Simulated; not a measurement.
## LiF (Griceite, Fm-3m): in-plane stress against strain, fitted and tested on a withheld row

System: LiF (Griceite, Fm-3m), 1 Li and 1 F in the cell. From the study “LiF (Griceite, Fm-3m): modes against biaxial strain in the (111) plane”.

Method: DFT PBE, scalar-relativistic, plane waves, PAW; PAW set soft_1. Settings shared by all rows: cutoff 420 eV. Only the zone centre was solved, so an instability at another wavevector cannot show here.

Stress is positive in compression; energies are extrapolated to zero smearing, and E0 is that at rest; the axis is the normal of the plane; the edges not held and the atoms are relaxed in each cell.

Results; the value marked ? is withheld:

| strain (%) | in-plane stress (GPa) |
| --- | --- |
| -4 | 7.85 |
| -3 | 5.63 |
| -2 | 3.59 |
| -1 | 1.72 |
| 0 | 0.00 |
| 1 | ? |
| 2 | -3.02 |
| 3 | -4.35 |
| 4 | -5.56 |

Q: Choose a law, fit it, and give the withheld in-plane stress (strain = 1 %).

**Law.** Hooke's law makes the stress proportional to the strain at first, and higher-order elasticity bends the line, so a cubic is fitted; stress is positive in compression. In symbols, σ = c0 + c1 x + c2 x² + c3 x³, x in %, with in-plane stress in GPa.

**Fit.** Least squares on 8 rows gives c0 = -9.4446e-4, c1 = -1.6457, c2 = 0.071525 and c3 = -0.0019166.

| strain (%) | computed | fit | computed − fit |
| --- | --- | --- | --- |
| -4 | 7.85 | 7.849 | 0.001 |
| -3 | 5.63 | 5.632 | -0.002 |
| -2 | 3.59 | 3.592 | -0.002 |
| -1 | 1.72 | 1.718 | 0.002 |
| 0 | 0.00 | -0.001 | 0.001 |
| 2 | -3.02 | -3.022 | 0.002 |
| 3 | -4.35 | -4.346 | -0.004 |
| 4 | -5.56 | -5.562 | 0.002 |

The slope at zero strain gives a biaxial modulus of −100 c1 = 165 GPa in the (111) plane.

**Prediction.** At strain = 1 % the law predicts -1.577 GPa. The computed value is -1.58 GPa, within one unit of its last digit of the prediction. The row lies between fitted rows, so this is an interpolation. The miss is of the size of the rounding of the printed values.

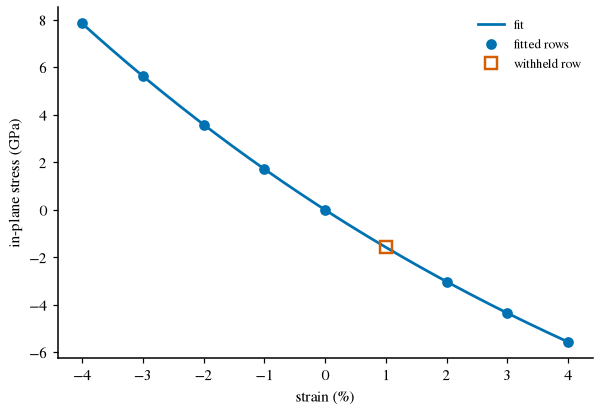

The rows, the fitted law and the withheld row.

Wall times in the study that this comes from, which may hold more runs than are used here (PBE, LiF, 2 atoms, cutoff 420 eV), all on 4 threads of Arm Neoverse N1, shared host:

| run | k-mesh | runs | wall time |
| --- | --- | --- | --- |
| cell relaxation | 10×10×10 | 1 | 2.4 s |
| cell relaxation | 12×12×12 | 9 | 2 to 7.1 s each |
| DFPT phonons | 12×12×12 | 9 | 4.7 to 13 s each |

[Hosts, paths, dates, database ids (printed as entryN), source tags and the programs' standing remarks are cut or masked in the printed files.]
